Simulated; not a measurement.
# KV3O8 (P2_1/m): relaxation for a chemical potential

Wanted: KV3O8 (P2_1/m) at rest, in the settings of the defect cells.

Calculated with an electronic-structure code; plane-wave PAW DFT, PBEsol; relaxation of a reference phase for chemical potentials; PAW set soft_1.

**1. The starting structure**

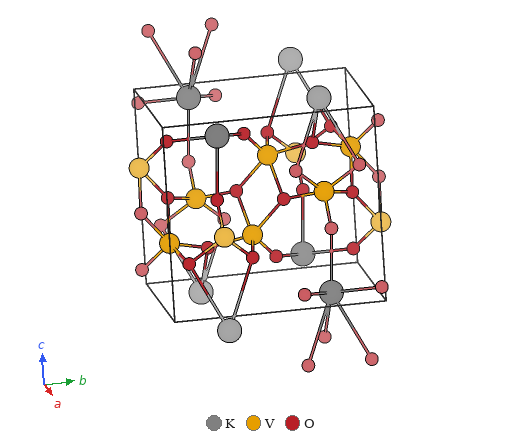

Start, viewed slightly off an axis; potassium grey, vanadium orange, oxygen red. Some periodic images of atoms are drawn too.

**2. Reference phase**

Cell and atoms are relaxed together, until forces and stress fall under their thresholds.

File pbesol/input.yaml:

```yaml
crystal:
  lattice:
    - [4.9984994, 0.0, 0.0]
    - [0.0, 8.3933669, 0.0]
    - [-1.085661, 0.0, 7.594813]
  atoms:
    - { symbol: K, position: [0.04016442, 0.25, 0.93730969] }
    - { symbol: K, position: [0.95983558, 0.75, 0.06269031] }
    - { symbol: V, position: [0.4465777, 0.55363789, 0.68859625] }
    - { symbol: V, position: [0.4465777, 0.94636211, 0.68859625] }
    - { symbol: V, position: [0.92833877, 0.75, 0.57626158] }
    - { symbol: V, position: [0.5534223, 0.44636211, 0.31140375] }
    - { symbol: V, position: [0.07166123, 0.25, 0.42373842] }
    - { symbol: V, position: [0.5534223, 0.05363789, 0.31140375] }
    - { symbol: O, position: [0.68343269, 0.58735798, 0.50584289] }
    - { symbol: O, position: [0.31656731, 0.08735798, 0.49415711] }
    - { symbol: O, position: [0.88187924, 0.25, 0.57675075] }
    - { symbol: O, position: [0.12139262, 0.5997862, 0.73555291] }
    - { symbol: O, position: [0.58150216, 0.43260611, 0.83863298] }
    - { symbol: O, position: [0.31656731, 0.41264202, 0.49415711] }
    - { symbol: O, position: [0.11812076, 0.75, 0.42324925] }
    - { symbol: O, position: [0.41849784, 0.56739389, 0.16136702] }
    - { symbol: O, position: [0.87860738, 0.4002138, 0.26444709] }
    - { symbol: O, position: [0.59429469, 0.75, 0.76210794] }
    - { symbol: O, position: [0.58150216, 0.06739389, 0.83863298] }
    - { symbol: O, position: [0.87860738, 0.0997862, 0.26444709] }
    - { symbol: O, position: [0.12139262, 0.9002138, 0.73555291] }
    - { symbol: O, position: [0.40570531, 0.25, 0.23789206] }
    - { symbol: O, position: [0.41849784, 0.93260611, 0.16136702] }
    - { symbol: O, position: [0.68343269, 0.91264202, 0.50584289] }
basis:
  ecutwfc: 420
  xc_grid: 2
hamiltonian:
  xc: pbesol
  pseudopotentials: { kind: paw, paw: { folder: soft_1 }, xc_functional: pbe }
kpoints:
  mp_grid: { grid: [6, 3, 4] }
scf:
  occupations: { method: fermi_dirac, width: 0.01 }
  max_iter: 150
output:
  forces: true
  stress: true
relax:
  f_tol: 0.01
  max_steps: 60
  cell: {}
checkpoint:
  write: "../pbesol.run"
  compress: false
  write_wavefunctions: false
  write_every: 100000
```

Started as:

```
dft run input.yaml --threads 4 --pin off --max-ram 7536MiB --backend cpu --events-out ev --progress --plain --runs-dir out
```

Numbers of over 12 decimals in the logs are rounded to 6 here.

Output:

```text
[... repeated set-up lines and file paths are left out, and long positions are rounded to six places ...]
Engine: dft, aarch64-unknown-linux-gnu
Pseudopotentials: kind: paw
Pseudopotential: K, paw, valence charge 9, recommended cutoff 420 eV (normal), soft_1/K.paw
Pseudopotential: V, paw, valence charge 13, recommended cutoff 420 eV (normal), soft_1/V.paw
Pseudopotential: O, paw, valence charge 6, recommended cutoff 420 eV (normal), soft_1/O.paw
Functional definition: PBEsol
  exchange = pbesol_x
  correlation = pbesol_c
Crystal: 24 atoms, lattice volume = 318.635 Å³
Basis set: ecut = 420 eV, 6229 PW (Γ), exchange–correlation on 72×120×108 points (8 copies of the dense FFT grid, shifted against one another)
Bands: 120, of which v1, the nominal top of the filled ones, is band 96 counted from 1 (95 counted from 0)
Symmetry: 4 space group operations
Space group: P21/m (ITA 11), of the structure as read, at distance tolerance 6.8e-5 Å
k-points: 28 of 72
Non-local potential: K, projectors of the file, l = 0: 3, l = 1: 2, l = 2: 2
Non-local potential: V, projectors of the file, l = 0: 3, l = 1: 2, l = 2: 3, l = 3: 1
Non-local potential: O, projectors of the file, l = 0: 2, l = 1: 2, l = 2: 1
PAW form: soft (Blöchl's): semilocal exchange-correlation on the pseudo side does not see the compensation charge
PAW frozen core: K, regenerated for the run's functional, and the local potential with it (the file was generated under x = pbe(κ = 0.804, μ = 0.219515), c = pbe(β = 0.066725))
PAW frozen core: V, regenerated for the run's functional, and the local potential with it (the file was generated under x = pbe(κ = 0.804, μ = 0.219515), c = pbe(β = 0.066725))
PAW frozen core: O, regenerated for the run's functional, and the local potential with it (the file was generated under x = pbe(κ = 0.804, μ = 0.219515), c = pbe(β = 0.066725))
PAW one-centre angular grid: K, 110 points (default); XC on 64 Gauss nodes
PAW one-centre angular grid: V, 590 points (default); XC on 64 Gauss nodes
PAW one-centre angular grid: O, 110 points (default); XC on 64 Gauss nodes
Initial density: superposition of atomic densities (chi_scale 0.1, normalization cell, long waves kept (reshape's long-wave potential 0.16 eV rms))
Initial wavefunctions: pseudopotential atomic-orbital guess
Functional: x = pbesol(κ = 0.804, μ = 0.123457), c = pbesol(β = 0.046)
SCF iter   1: F=—  HF=-29337.848545 eV  |F-HF|=—  |Δ(HF+E_count)|=         —  Δρ=8.25e-2  dr2=2.70e1  ethr=3.10e-3  ⟨swp⟩=5.0  Hψ=10611  notcnv=0  defer=131
preconditioner: auto → Resta (q_TF=auto, 2.507 Å⁻¹)  ε∞=7.0  [insulator: Δε(μ)=1.483 eV  Ē_g=10.033 eV  σ=0.010 eV  W_gap=1.00  n_scr=78 (ndim 8)  ℏωp=24.6 eV  f_vac=0.033  D(μ)=0.00/eV (n_scr^D=0)  ε∞_Penn≈7.0]
SCF iter   2: F=—  HF=-29337.048123 eV  |F-HF|=—  |Δ(HF+E_count)|=   8.00e-1  Δρ=8.36e-2  dr2=2.42e1  ethr=3.10e-3  ⟨swp⟩=2.9  Hψ=6111  notcnv=0  defer=501
SCF iter   3: F=—  HF=-29334.099636 eV  |F-HF|=—  |Δ(HF+E_count)|=    2.95e0  Δρ=2.95e-2  dr2=3.20e0  ethr=3.10e-3  ⟨swp⟩=3.1  Hψ=5615  notcnv=0  defer=500
SCF iter   4: F=—  HF=-29333.500248 eV  |F-HF|=—  |Δ(HF+E_count)|=   5.99e-1  Δρ=1.48e-2  dr2=8.95e-1  ethr=1.67e-3  ⟨swp⟩=2.0  Hψ=5286  notcnv=0  defer=508
SCF iter   5: F=—  HF=-29333.387108 eV  |F-HF|=—  |Δ(HF+E_count)|=   1.13e-1  Δρ=6.61e-3  dr2=1.67e-1  ethr=4.66e-4  ⟨swp⟩=3.0  Hψ=5619  notcnv=0  defer=510
SCF iter   6: F=—  HF=-29333.408053 eV  |F-HF|=—  |Δ(HF+E_count)|=   2.09e-2  Δρ=6.93e-3  dr2=2.15e-1  ethr=8.71e-5  ⟨swp⟩=3.9  Hψ=4551  notcnv=0  defer=510
SCF iter   7: F=—  HF=-29333.397132 eV  |F-HF|=—  |Δ(HF+E_count)|=   1.09e-2  Δρ=2.93e-3  dr2=3.09e-2  ethr=8.71e-5  ⟨swp⟩=3.1  Hψ=4384  notcnv=0  defer=506
SCF iter   8: F=—  HF=-29333.397583 eV  |F-HF|=—  |Δ(HF+E_count)|=   4.51e-4  Δρ=9.74e-4  dr2=3.30e-3  ethr=1.61e-5  ⟨swp⟩=2.2  Hψ=4219  notcnv=0  defer=502
SCF iter   9: F=—  HF=-29333.399027 eV  |F-HF|=—  |Δ(HF+E_count)|=   1.44e-3  Δρ=8.28e-4  dr2=2.40e-3  ethr=1.72e-6  ⟨swp⟩=2.0  Hψ=5045  notcnv=0  defer=502
SCF iter  10: F=—  HF=-29333.398894 eV  |F-HF|=—  |Δ(HF+E_count)|=   1.33e-4  Δρ=2.21e-4  dr2=1.94e-4  ethr=1.25e-6  ⟨swp⟩=2.3  Hψ=4442  notcnv=0  defer=502
SCF iter  11: F=—  HF=-29333.398928 eV  |F-HF|=—  |Δ(HF+E_count)|=   3.37e-5  Δρ=9.76e-5  dr2=4.77e-5  ethr=1.01e-7  ⟨swp⟩=2.0  Hψ=4074  notcnv=0  defer=502
SCF iter  12: F=—  HF=-29333.399077 eV  |F-HF|=—  |Δ(HF+E_count)|=   1.50e-4  Δρ=6.73e-5  dr2=1.76e-5  ethr=2.49e-8  ⟨swp⟩=2.0  Hψ=4607  notcnv=0  defer=502
SCF iter  13: F=—  HF=-29333.399083 eV  |F-HF|=—  |Δ(HF+E_count)|=   5.62e-6  Δρ=1.80e-5  dr2=1.98e-6  ethr=9.19e-9  ⟨swp⟩=2.0  Hψ=4482  notcnv=0  defer=502
SCF iter  14: F=—  HF=-29333.399085 eV  |F-HF|=—  |Δ(HF+E_count)|=   1.40e-6  Δρ=2.11e-5  dr2=1.62e-6  ethr=1.03e-9  ⟨swp⟩=2.0  Hψ=4370  notcnv=0  defer=502
SCF iter  15: F=—  HF=-29333.399085 eV  |F-HF|=—  |Δ(HF+E_count)|=   4.30e-9  Δρ=1.33e-5  dr2=7.30e-7  ethr=8.42e-10  ⟨swp⟩=2.0  Hψ=4193  notcnv=0  defer=502
SCF iter  16: F=-29333.399085 eV  HF=-29333.399085 eV  |F-HF|=7.35e-9  |Δ(HF+E_count)|=   4.01e-9  Δρ=4.08e-6  dr2=6.78e-8  ethr=5.21e-11  ⟨swp⟩=2.9  Hψ=10340  notcnv=0
SCF 1 converged in 16 iterations: F = -29333.399085 eV  dr2 = 6.78e-8
[...]
relax step   9: F+E_penalty+E_count = -29333.46585799 eV  Δ(F+E_penalty+E_count) = -1.446e-2 eV  max|allowed force component| = 2.143e-3 eV/Å  Δτ_max = 0.0000 Å  P = +0.080 GPa  Ω = 322.815 Å³  stress off target by 1.41e-1 GPa  SCF on the basis re-selected at this cell (its energy is not comparable with the rows above)  (10 SCF iters)
relax step  10: F+E_penalty+E_count = -29333.46183545 eV  Δ(F+E_penalty+E_count) = +4.023e-3 eV  max|allowed force component| = 2.257e-2 eV/Å  Δτ_max = 0.0193 Å  P = +0.051 GPa  Ω = 324.516 Å³  energy of the carried Pulay correction = -5.015e-3 eV  (10 SCF iters, dr2 threshold 4.97e-8 eV, accepted)
relax step  11: F+E_penalty+E_count = -29333.46018259 eV  Δ(F+E_penalty+E_count) = +1.653e-3 eV  max|allowed force component| = 3.096e-2 eV/Å  Δτ_max = 0.0073 Å  P = -0.070 GPa  Ω = 325.078 Å³  energy of the carried Pulay correction = -6.701e-3 eV  (10 SCF iters, dr2 threshold 3.18e-8 eV, accepted)
relax step  12: F+E_penalty+E_count = -29333.46062246 eV  Δ(F+E_penalty+E_count) = -4.399e-4 eV  max|allowed force component| = 2.569e-3 eV/Å  Δτ_max = 0.0022 Å  P = +0.001 GPa  Ω = 324.968 Å³  energy of the carried Pulay correction = -6.368e-3 eV  (7 SCF iters, dr2 threshold 5.99e-8 eV, accepted)
[...]
relax step  13: F+E_penalty+E_count = -29333.46744952 eV  Δ(F+E_penalty+E_count) = -6.827e-3 eV  max|allowed force component| = 2.474e-3 eV/Å  Δτ_max = 0.0000 Å  P = +0.016 GPa  Ω = 324.968 Å³  stress off target by 3.84e-2 GPa  SCF on the basis re-selected at this cell (its energy is not comparable with the rows above)  (8 SCF iters)
basis re-selected at this cell: Δ(F+E_penalty+E_count) = -6.827e-3 eV, ΔP = +0.015 GPa vs the last step (what re-selecting the basis moved, of the pressure what is left beyond the Pulay correction that the steps carried, after the strain that the cell walked [...]
SCF converged after 8 iterations
Free energy (F): -29333.467450 eV
Harris-Foulkes:  -29333.467450 eV  (|F-HF|=1.56e-10)
Internal energy: -29333.467450 eV  (E = F + TS)
E sigma→0 (E₀):  -29333.467450 eV
Fermi energy:    5.399145 eV
--- Per-component energies (eV) ---
  E_band       = -2257.926722
  E_kinetic    = 4950.462563
  E_local      = -21131.284549  (includes V_loc(G=0)·N_el)
  E_nonlocal   = 1344.408934
  E_hartree    = 8608.029835
  E_xc         = -2076.997611
  E_vxc        = -2640.356359  (∫ρ·V_xc dr)
  E_paw        = -10610.962183  (= ΣΔE_a)
  E_vpaw       = -1997.234915  (= ΣTr[D̂ρ^β])
  E_aug_tail   = 0.017999  (compensation charges beyond the density's cutoff)
  E_ewald      = -10418.820890
  E_core_change = 1.678453  (= ΣΔE_core)
  E_smearing   = -0.000000  (= −TS)
  E_closure    = -0.000000  (closes the sum)
  Σ components = -29333.467450   (vs F -29333.467450, Δ=0.00e0)
--- Forces (eV/Å), atoms counted from 1 ---
  atom   1  K      0.00086159     0.00000000     0.00136911
  atom   2  K     -0.00086159    -0.00000000    -0.00136911
  atom   3  V     -0.00115533     0.00007568    -0.00065274
  atom   4  V     -0.00115533    -0.00007568    -0.00065274
  atom   5  V     -0.00105860     0.00000000     0.00247432
  atom   6  V      0.00115533    -0.00007568     0.00065274
  atom   7  V      0.00105860     0.00000000    -0.00247432
  atom   8  V      0.00115533     0.00007568     0.00065274
  atom   9  O     -0.00056562     0.00118800    -0.00067413
  atom  10  O      0.00056562     0.00118800     0.00067413
  atom  11  O     -0.00116773     0.00000000     0.00018885
  atom  12  O      0.00072349    -0.00033018    -0.00026147
  atom  13  O     -0.00023987     0.00029393    -0.00016034
  atom  14  O      0.00056562    -0.00118800     0.00067413
  atom  15  O      0.00116773    -0.00000000    -0.00018885
  atom  16  O      0.00023987    -0.00029393     0.00016034
  atom  17  O     -0.00072349     0.00033018     0.00026147
  atom  18  O      0.00110303     0.00000000     0.00021370
  atom  19  O     -0.00023987    -0.00029393    -0.00016034
  atom  20  O     -0.00072349    -0.00033018     0.00026147
  atom  21  O      0.00072349     0.00033018    -0.00026147
  atom  22  O     -0.00110303    -0.00000000    -0.00021370
  atom  23  O      0.00023987     0.00029393     0.00016034
  atom  24  O     -0.00056562    -0.00118800    -0.00067413
  max |Σ_I F_I| component: 5.42e-19 eV/Å
--- Stress (GPa, compression-positive) ---
        0.006078      -0.000000      -0.026232
       -0.000000       0.023303       0.000000
       -0.026232       0.000000       0.017146
  P = ⅓ Tr σ = 0.0155 GPa (0.155 kbar)
--- Relaxed structure (11 steps of the walk, 11 accepted, 2 SCFs on fresh bases) ---
  F+E_penalty+E_count = -29333.46744952 eV   max|allowed force component| = 2.474e-3 eV/Å   (the final SCF, on the basis selected at the relaxed cell)
  cell:  # Å, volume = 324.9679 Å³
    - [5.001988, 0.0, -0.071255]
    - [0.0, 8.488093, 0.0]
    - [-1.194685, 0.0, 7.671005]
  atoms:
    - { symbol: K, position: [0.023795, 0.250000, 0.947844] }
    - { symbol: K, position: [0.976205, 0.750000, 0.052156] }
    - { symbol: V, position: [0.452057, 0.556385, 0.685030] }
    - { symbol: V, position: [0.452057, 0.943615, 0.685030] }
    - { symbol: V, position: [0.925707, 0.750000, 0.567716] }
    - { symbol: V, position: [0.547943, 0.443615, 0.314970] }
    - { symbol: V, position: [0.074293, 0.250000, 0.432284] }
    - { symbol: V, position: [0.547943, 0.056385, 0.314970] }
    - { symbol: O, position: [0.679338, 0.588403, 0.503746] }
    - { symbol: O, position: [0.320662, 0.088403, 0.496254] }
    - { symbol: O, position: [0.903132, 0.250000, 0.587591] }
    - { symbol: O, position: [0.129329, 0.603665, 0.725752] }
    - { symbol: O, position: [0.590393, 0.440734, 0.836343] }
    - { symbol: O, position: [0.320662, 0.411597, 0.496254] }
    - { symbol: O, position: [0.096868, 0.750000, 0.412409] }
    - { symbol: O, position: [0.409607, 0.559266, 0.163657] }
    - { symbol: O, position: [0.870671, 0.396335, 0.274248] }
    - { symbol: O, position: [0.599979, 0.750000, 0.756660] }
    - { symbol: O, position: [0.590393, 0.059266, 0.836343] }
    - { symbol: O, position: [0.870671, 0.103665, 0.274248] }
    - { symbol: O, position: [0.129329, 0.896335, 0.725752] }
    - { symbol: O, position: [0.400021, 0.250000, 0.243340] }
    - { symbol: O, position: [0.409607, 0.940734, 0.163657] }
    - { symbol: O, position: [0.679338, 0.911597, 0.503746] }
```

The job ended after 4.4 min (4 threads of Arm Neoverse V2, shared host; peak memory 1.6 GiB).

Relaxation path:

```csv
step,energy less that of the first step (eV),largest force component (eV/Å),pressure (GPa),volume (Å³)
1,0.0000,0.5460,-2.33,318.63
2,-0.0418,0.2521,-0.96,320.91
3,-0.0571,0.0348,0.20,319.53
4,-0.0553,0.0296,0.09,320.77
5,-0.0529,0.0200,-0.06,322.38
6,-0.0522,0.0114,-0.03,322.83
7,-0.0520,0.0103,-0.01,322.90
8,-0.0523,0.0022,0.00,322.81
9,-0.0668,0.0021,0.08,322.81
10,-0.0627,0.0226,0.05,324.52
11,-0.0611,0.0310,-0.07,325.08
12,-0.0615,0.0026,0.00,324.97
13*,-0.0684,0.0025,0.02,324.97
```

Relaxation steps marked * repeat the geometry before them on a plane-wave basis chosen anew for their cell, so energy and pressure can jump there. The log counts 2 steps on a newly chosen plane-wave basis, not all of them marked here; energy and pressure can jump at such steps.

The run keeps the 4 symmetry operations that it works with, so distortions that break them were not tested.

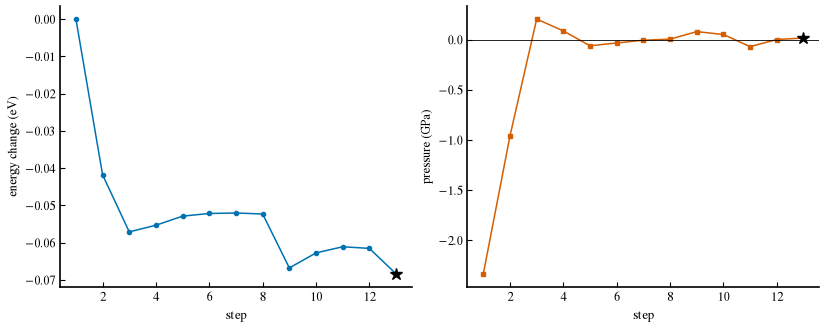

Energy and pressure along the relaxation. Stars mark steps on a basis chosen anew.

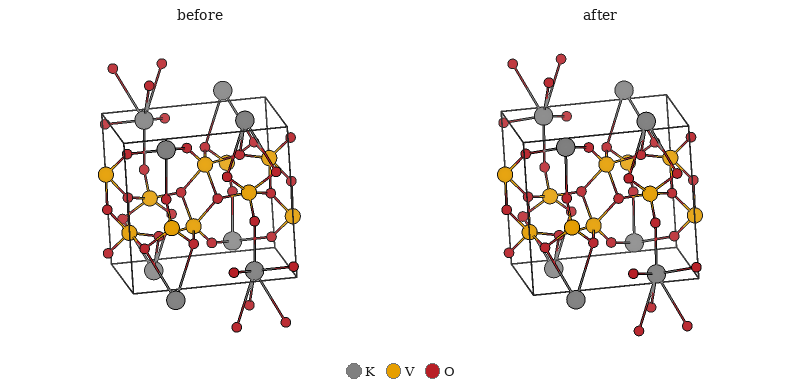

Before and after, at one scale.

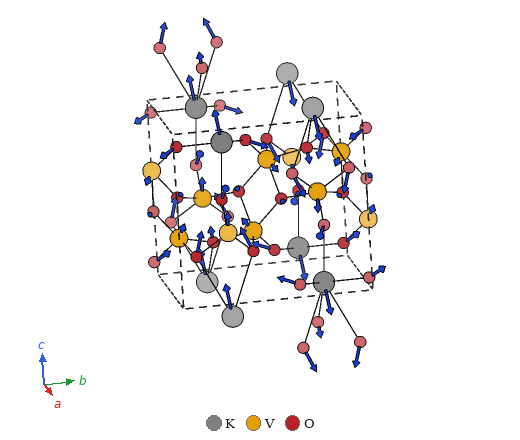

Displacements in the relaxation, exaggerated, measured against the changing cell; the longest in the cell stands for 0.13 Å. Some periodic images of atoms are drawn too.

```csv
cell as run,before,after,change
a (Å),4.998,5.002,+0.1 %
b (Å),8.393,8.488,+1.1 %
c (Å),7.672,7.763,+1.2 %
β (°),98.14,99.67,+1.6 %
volume (Å³/atom),13.28,13.54,+2.0 %
```

The atoms that moved most (Å, as changes of fractional coordinates times the final cell):

```csv
atom,dx,dy,dz,length
K1,-0.094,0.000,0.082,0.125
K2,0.094,0.000,-0.082,0.125
O11,0.093,0.000,0.082,0.124
O15,-0.093,0.000,-0.082,0.124
O21,0.051,-0.033,-0.076,0.097
O12,0.051,0.033,-0.076,0.097
O20,-0.051,0.033,0.076,0.097
O17,-0.051,-0.033,0.076,0.097
```

Final coordinates:

```
K V O
1.0
     5.00199    0.00000   -0.07125
     0.00000    8.48809    0.00000
    -1.19468    0.00000    7.67101
K V O
2 6 16
Direct
  0.02379 0.25000 0.94784
  0.97621 0.75000 0.05216
  0.45206 0.55639 0.68503
  0.45206 0.94361 0.68503
  0.92571 0.75000 0.56772
  0.54794 0.44361 0.31497
  0.07429 0.25000 0.43228
  0.54794 0.05639 0.31497
  0.67934 0.58840 0.50375
  0.32066 0.08840 0.49625
  0.90313 0.25000 0.58759
  0.12933 0.60367 0.72575
  0.59039 0.44073 0.83634
  0.32066 0.41160 0.49625
  0.09687 0.75000 0.41241
  0.40961 0.55927 0.16366
  0.87067 0.39633 0.27425
  0.59998 0.75000 0.75666
  0.59039 0.05927 0.83634
  0.87067 0.10367 0.27425
  0.12933 0.89633 0.72575
  0.40002 0.25000 0.24334
  0.40961 0.94073 0.16366
  0.67934 0.91160 0.50375
```

This step gave:

```
energy per atom on the program's zero : -1222.2278 eV
```

The relaxation ends with a largest force component of 0.0025 eV/Å and a pressure of 0.02 GPa.

**3. What came out**

- formation energy from K (bcc), V (bcc) and O (O2 molecule): -2.374 eV/atom
- volume per atom, start and end: 13.28 and 13.54 Å³
- cell vectors at the end, lengths: 5.002, 8.488, 7.763 Å

In words: The cell grew by 2.0 % in volume. From the first step to the last the energy fell by 0.068 eV, across changes of basis, and the largest move was 0.13 Å (K1 and 3 other atoms alike). The energy per atom is on the program's own zero and has a meaning only in differences between runs alike.

[Logs are printed without paths, hosts, clocks, repeated set-up lines and the standing remarks that a program may print on its own settings, such as how far it seeks lower states.]

[Elemental Th, Pa, Ac and Ra were run at their measured lattice, without relaxation.]

[Hosts, paths, dates, database ids (printed as entryN), source tags and the programs' standing remarks are cut or masked in the printed files.]
